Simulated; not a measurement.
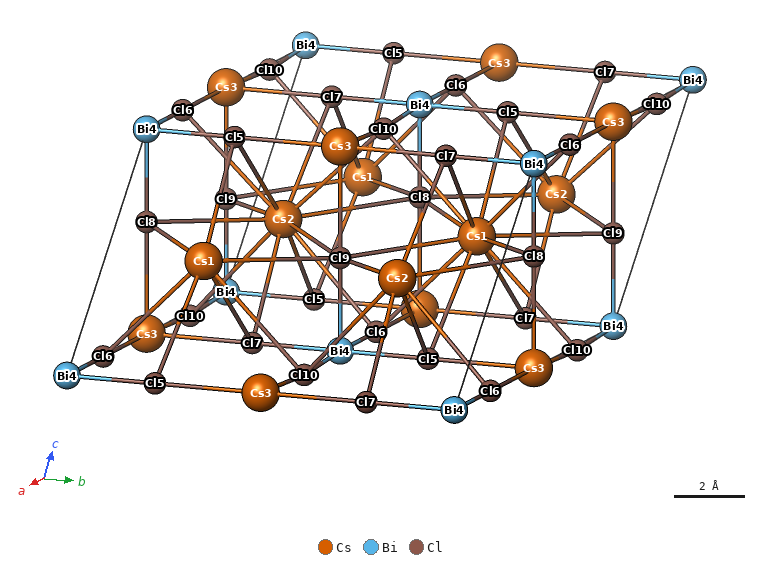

Fig. 1: The structure as given in the input (ball-and-stick view of the cell 2 times as large as that of the calculation, set on its symmetry axes, seen slightly off an axis; atoms are numbered from 1 in the order of the input). An atom can appear more than once, as a periodic image.

Single-point calculation, with input and output: Cs₃BiCl₆

The run: single-point calculation of Cs₃BiCl₆ (Cm, 10 atoms in the cell). Method and program: DFT PBE, scalar-relativistic, plane waves, PAW, no spin polarisation.

The structure derives from a Materials Project entry. Figures and captions count atoms from 1; the log counts them from 0 in places.

Input:
```yaml
crystal:
  lattice:
    - [0.0, 5.998179, 5.998179]
    - [5.998179, 0.0, 5.998179]
    - [5.998179, 5.998179, 0.0]
  atoms:
    - { symbol: Cs, position: [0.75, 0.75, 0.75] }
    - { symbol: Cs, position: [0.25, 0.25, 0.25] }
    - { symbol: Cs, position: [0.5, 0.5, 0.5] }
    - { symbol: Bi, position: [0.0, 0.0, 0.0] }
    - { symbol: Cl, position: [0.772982, 0.227018, 0.227018] }
    - { symbol: Cl, position: [0.227018, 0.227018, 0.772982] }
    - { symbol: Cl, position: [0.227018, 0.772982, 0.772982] }
    - { symbol: Cl, position: [0.227018, 0.772982, 0.227018] }
    - { symbol: Cl, position: [0.772982, 0.227018, 0.772982] }
    - { symbol: Cl, position: [0.7854857949, 0.7604782051, 0.2395217949] }
basis:
  ecutwfc: 420
  fft_grid_basis: typed
kpoints:
  mp_grid: { grid: [4, 4, 4] }
hamiltonian:
  xc: pbe
  pseudopotentials: { kind: paw }
scf:
  occupations: { method: gaussian, width: 0.05 }
output:
  forces: true
  stress: true
  eigenvalues: true
  bader: true
  write_density: true
  volumetric_format: npy
```

Hardware: 2 threads of Arm Neoverse N1, 98 GiB of memory available, shared host.

Command:
```bash
dft run input.yaml --threads 2 --pin off --max-ram 4096MiB --backend cpu --events-out ev --progress --plain --runs-dir out
```

The program's output:
```
Engine: dft, aarch64-unknown-linux-gnu
Pseudopotentials: kind: paw
Pseudopotential: Cs, paw, valence charge 9, recommended cutoff 420 eV (normal), Cs.paw
Pseudopotential: Bi, paw, valence charge 15, recommended cutoff 420 eV (normal), Bi.paw
Pseudopotential: Cl, paw, valence charge 7, recommended cutoff 420 eV (normal), Cl.paw
Functional definition: PBE
  parameter kappa = 0.804
  parameter beta = 0.06672455060314922
  exchange = pbe_x(kappa = kappa, mu = beta*pi^2/3)
  correlation = pbe_c(beta = beta)
Crystal: 10 atoms, lattice volume = 431.607 Å³
Basis set: ecut = 420 eV, 8393 PW (Γ), exchange–correlation on 120×120×120 points (8 copies of the dense FFT grid, shifted against one another)
Bands: 52, of which v1, the nominal top of the filled ones, is band 42 counted from 1 (41 counted from 0)
Symmetry: 2 space group operations
Space group: Cm (ITA 8), of the structure as read, at distance tolerance 7.6e-5 Å
k-points: 24 of 64 (time reversal used)
Non-local potential: Cs, projectors of the file, l = 0: 3, l = 1: 2, l = 2: 2, l = 3: 2
Non-local potential: Bi, projectors of the file, l = 0: 2, l = 1: 2, l = 2: 2, l = 3: 2
Non-local potential: Cl, projectors of the file, l = 0: 2, l = 1: 2, l = 2: 2
PAW form: soft (Blöchl's): semilocal exchange-correlation on the pseudo side does not see the compensation charge
PAW one-centre angular grid: Cs, 194 points (default); XC on 64 Gauss nodes
PAW one-centre angular grid: Bi, 590 points (default); XC on 64 Gauss nodes
PAW one-centre angular grid: Cl, 110 points (default); XC on 64 Gauss nodes
Initial density: superposition of atomic densities (neutral atoms: chi_scale 0, normalization atom), corrected by the library's trained network
Initial wavefunctions: pseudopotential atomic-orbital guess
Functional: x = pbe(κ = 0.804, μ = 0.2195149727645171), c = pbe(β = 0.06672455060314922)
SCF iter   1: F=—  HF=-35902.019342 eV  |F-HF|=—  |Δ(HF+E_count)|=         —  Δρ=6.90e-4  dr2=9.83e-3  ethr=1.77e-3  ⟨swp⟩=11.8  Hψ=6640  notcnv=0  defer=5
preconditioner: auto → Resta (q_TF=auto, 2.077 Å⁻¹)  ε∞=2.9  [insulator: Δε(μ)=3.898 eV  Ē_g=10.690 eV  σ=0.050 eV  W_gap=1.00  n_scr=58 (ndim 8)  ℏωp=14.7 eV  f_vac=0.147  D(μ)=0.00/eV (n_scr^D=0)  ε∞_Penn≈2.9]
SCF iter   2: F=—  HF=-35902.017033 eV  |F-HF|=—  |Δ(HF+E_count)|=   2.31e-3  Δρ=2.96e-4  dr2=8.11e-4  ethr=1.17e-5  ⟨swp⟩=2.0  Hψ=2440  notcnv=0  defer=40
SCF iter   3: F=—  HF=-35902.016965 eV  |F-HF|=—  |Δ(HF+E_count)|=   6.87e-5  Δρ=1.09e-4  dr2=1.32e-4  ethr=9.65e-7  ⟨swp⟩=2.1  Hψ=2118  notcnv=0  defer=5
automatic band count: iteration 3 solves 48 bands in place of 52: the levels show a gap, and the empty bands left out lie too high to hold charge; the band table lists the bands solved (type scf.n_extra_bands for more)
SCF iter   4: F=—  HF=-35902.016981 eV  |F-HF|=—  |Δ(HF+E_count)|=   1.60e-5  Δρ=3.84e-5  dr2=8.90e-6  ethr=1.58e-7  ⟨swp⟩=2.0  Hψ=1758  notcnv=0  defer=5
SCF iter   5: F=—  HF=-35902.017241 eV  |F-HF|=—  |Δ(HF+E_count)|=   2.61e-4  Δρ=8.59e-6  dr2=4.36e-7  ethr=1.06e-8  ⟨swp⟩=2.0  Hψ=1969  notcnv=0  defer=5
SCF iter   6: F=-35902.017242 eV  HF=-35902.017241 eV  |F-HF|=1.95e-8  |Δ(HF+E_count)|=   2.27e-7  Δρ=2.58e-6  dr2=3.62e-8  ethr=1.19e-10  ⟨swp⟩=13.1  Hψ=5667  notcnv=0
SCF 1 converged in 6 iterations: F = -35902.017242 eV  dr2 = 3.62e-8
  greatest PAW one-centre occupation: 0.991 electrons in one spin orbital (limit 2), on the Bi atom at site 3 (counted from 0), in its partial waves of l = 2
```

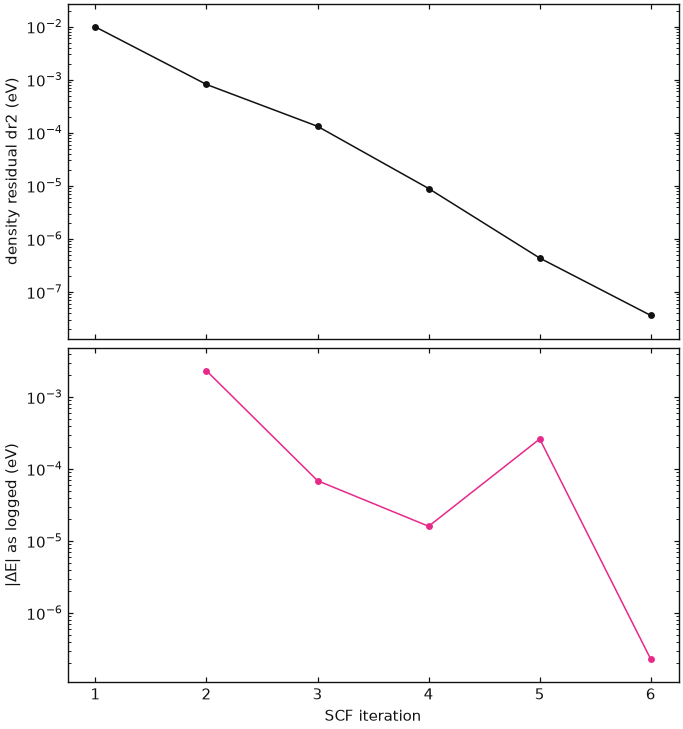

Fig. 2: Convergence of the self-consistent field: density residual dr2 and size of the energy change against the SCF iteration. The residual falls at every step.

```
SCF converged after 6 iterations
Free energy (F): -35902.017242 eV
Harris-Foulkes:  -35902.017241 eV  (|F-HF|=1.95e-8)
Internal energy: -35902.017242 eV  (E = F + TS)
E sigma→0 (E₀):  -35902.017242 eV
Fermi energy:    3.285527 eV
--- Per-component energies (eV) ---
  E_band       = -579.990979
  E_kinetic    = 1692.448614
  E_local      = -5295.938757  (includes V_loc(G=0)·N_el)
  E_nonlocal   = 824.568974
  E_hartree    = 1892.693779
  E_xc         = -1319.269871
  E_vxc        = -1257.885953  (∫ρ·V_xc dr)
  E_paw        = -29817.891523  (= ΣΔE_a)
  E_vpaw       = -328.572423  (= ΣTr[D̂ρ^β])
  E_aug_tail   = 0.000123  (compensation charges beyond the density's cutoff)
  E_ewald      = -3878.628581
  E_smearing   = -0.000000  (= −TS)
  E_closure    = 0.000000  (closes the sum)
  Σ components = -35902.017242   (vs F -35902.017242, Δ=0.00e0)
--- Forces (eV/Å), atoms counted from 1 ---
  atom   1  Cs    -0.02418947    -0.01478329    -0.00002269
  atom   2  Cs     0.02418947    -0.01478329    -0.00002269
  atom   3  Cs     0.00000000    -0.01042142     0.00528843
  atom   4  Bi     0.00000000     0.07193641    -0.00875620
  atom   5  Cl     0.01139992    -0.00717579    -0.00015513
  atom   6  Cl     0.00000000     0.00676992     0.00467417
  atom   7  Cl    -0.01139992    -0.00717579    -0.00015513
  atom   8  Cl     0.00000000     0.01996518     0.05233705
  atom   9  Cl     0.00000000    -0.00777148    -0.04410682
  atom  10  Cl     0.00000000    -0.03656253    -0.00908249
  max |Σ_I F_I| component: 2.09e-6 eV/Å
--- Stress (GPa, compression-positive) ---
        0.025935       0.000000       0.000000
        0.000000       0.032557       0.067542
        0.000000       0.067542       0.007975
  P = ⅓ Tr σ = 0.0222 GPa (0.222 kbar)
--- Band table (eV; the first three rows and the last of 24) ---
  k-point 0: bands = ["-20.6530", "-20.6525", "-20.6228", "-20.6199", "-20.6170", "-19.1131", "-19.1115", "-18.0051", "-12.3492", "-11.8353", "-11.8307", "-11.8201", "-11.6332", "-11.6284", "-7.6462", "-5.9011", "-5.9004", "-5.9002", "-5.8816", "-5.8809", "-5.8808", "-4.9959", "-4.9956", "-4.9934", "-1.4257", "-1.4079", "-1.3883", "-0.3288", "-0.3233", "-0.3177", "-0.1878", "-0.1814", "0.2295", "0.2496", "0.2531", "0.2679", "0.2773", "0.3008", "0.5983", "0.6004", "0.6078", "0.8811", "5.5344", "5.5951", "5.6722", "5.7365", "6.9160", "6.9196"]
  k-point 1: bands = ["-20.6530", "-20.6525", "-20.6229", "-20.6199", "-20.6170", "-19.1129", "-19.1117", "-18.0051", "-12.3558", "-11.8277", "-11.8215", "-11.8100", "-11.6440", "-11.6397", "-7.6655", "-5.8961", "-5.8953", "-5.8901", "-5.8820", "-5.8810", "-5.8746", "-4.9778", "-4.9756", "-4.9378", "-1.5822", "-1.5466", "-1.5174", "-0.3179", "-0.2807", "-0.2734", "-0.0263", "-0.0251", "0.1198", "0.1658", "0.1831", "0.2794", "0.2832", "0.3127", "0.5517", "0.5548", "0.5674", "1.1201", "5.4608", "5.5626", "5.6484", "5.9706", "7.1330", "7.1401"]
  k-point 2: bands = ["-20.6530", "-20.6525", "-20.6228", "-20.6199", "-20.6170", "-19.1123", "-19.1123", "-18.0051", "-12.3623", "-11.8200", "-11.8112", "-11.7986", "-11.6558", "-11.6527", "-7.6845", "-5.8880", "-5.8876", "-5.8854", "-5.8840", "-5.8753", "-5.8726", "-4.9587", "-4.9577", "-4.8777", "-1.7304", "-1.6614", "-1.6284", "-0.2919", "-0.2149", "-0.2110", "-0.0161", "0.0589", "0.0810", "0.1526", "0.1569", "0.2763", "0.2879", "0.3335", "0.4974", "0.5030", "0.5207", "1.3283", "5.3094", "5.5218", "5.5908", "6.6125", "6.8071", "7.4953"]
  k-point 23: bands = ["-20.6530", "-20.6525", "-20.6229", "-20.6199", "-20.6170", "-19.1125", "-19.1120", "-18.0051", "-12.3490", "-11.8403", "-11.8327", "-11.8191", "-11.6338", "-11.6297", "-7.6403", "-5.8918", "-5.8912", "-5.8805", "-5.8726", "-5.8725", "-5.8674", "-4.9947", "-4.9938", "-4.9885", "-1.4389", "-1.4212", "-1.4082", "-0.4283", "-0.2748", "-0.1923", "-0.1413", "-0.1397", "0.1208", "0.1702", "0.2082", "0.2213", "0.2472", "0.2558", "0.3640", "0.3861", "0.5944", "0.9770", "5.7905", "5.8310", "5.9146", "6.7133", "7.2490", "7.3985"]
--- Bader charges: 10 sites ---
  site symbol  charge [e]  shift [e]
     0     Cs      0.9180     0.0000
     1     Cs      0.9180     0.0000
     2     Cs      0.8436     0.0000
     3     Bi      1.6755     0.0002
     4     Cl     -0.7258     0.0000
     5     Cl     -0.7253     0.0000
     6     Cl     -0.7258     0.0000
     7     Cl     -0.7254     0.0000
     8     Cl     -0.7262     0.0000
     9     Cl     -0.7265     0.0000
  estimated error of the sums over rays = 2.3e-4 e
```

Key numbers:

| quantity | value |
| --- | --- |
| outcome | converged |
| space group (tolerance 0.01 Å) | Cm (8) |
| electrons treated | 84 |
| free energy | −35902.0172 eV |
| Fermi energy | 3.286 eV |
| gap on the k-point mesh | 3.91 eV |
| pressure | 0.02 GPa |
| largest force (length of the vector) | 0.072 eV/Å |
| wall time | 83 s (CPU time 2.7 min) |
| peak memory | 0.82 GiB |

Remarks:

Spin–orbit coupling is left out, which matters for Bi.
